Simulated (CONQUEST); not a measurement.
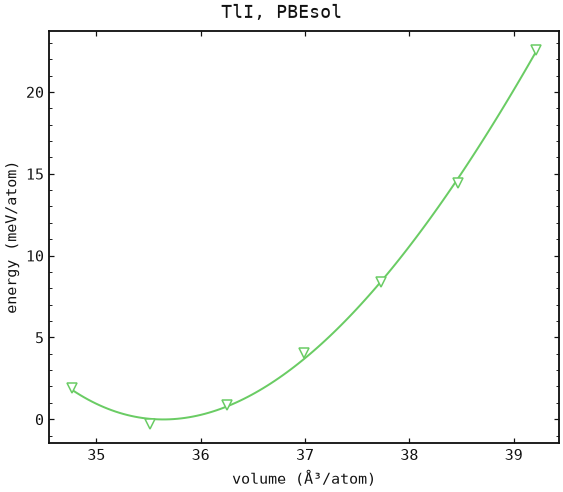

The figure shows the energy against volume for TlI, space group Pm-3m (No. 221).

The given structure:
```yaml
crystal:
  lattice:
    - [4.19800, 0.00000, 0.00000]
    - [0.00000, 4.19800, 0.00000]
    - [0.00000, 0.00000, 4.19800]
  atoms:
    - { symbol: Tl, position: [0.00000, 0.00000, 0.00000] }
    - { symbol: I, position: [0.50000, 0.50000, 0.50000] }
```

Computed with CONQUEST 1.3: DFT in numerical atomic orbitals with pseudopotentials, no spin polarisation; energies at scaled volumes of the given cell, shape and fractions fixed, counted from the fit's minimum, third-order Birch-Murnaghan fit. Level: PBEsol.

k mesh 6×6×6; occupations Fermi–Dirac; smearing width 0.05 eV; potentials PseudoDojo NC PBEsol; program settings basis DZP, grid points 40,40,40.

From this curve and the settings, what does the calculation give for the pressure at the same points?

The pressure falls from 0.67 GPa at volume 34.77 Å³/atom to −2.05 GPa at 39.21 Å³/atom, and changes sign near 35.62 Å³/atom.

```
volume (Å³/atom)  pressure (GPa)
           34.77            0.67
           35.51            0.11
           36.25           -0.66
           36.99           -0.77
           37.73           -1.19
           38.47           -1.54
           39.21           -2.05
```

Caveats: spin-orbit coupling left out, heavy elements.

Run time: a run of the PBEsol equation of state behind this took 2.3 min of wall time on one thread of Intel Xeon 6975P-C (Granite Rapids). The host was shared with other jobs, which can slow a run.
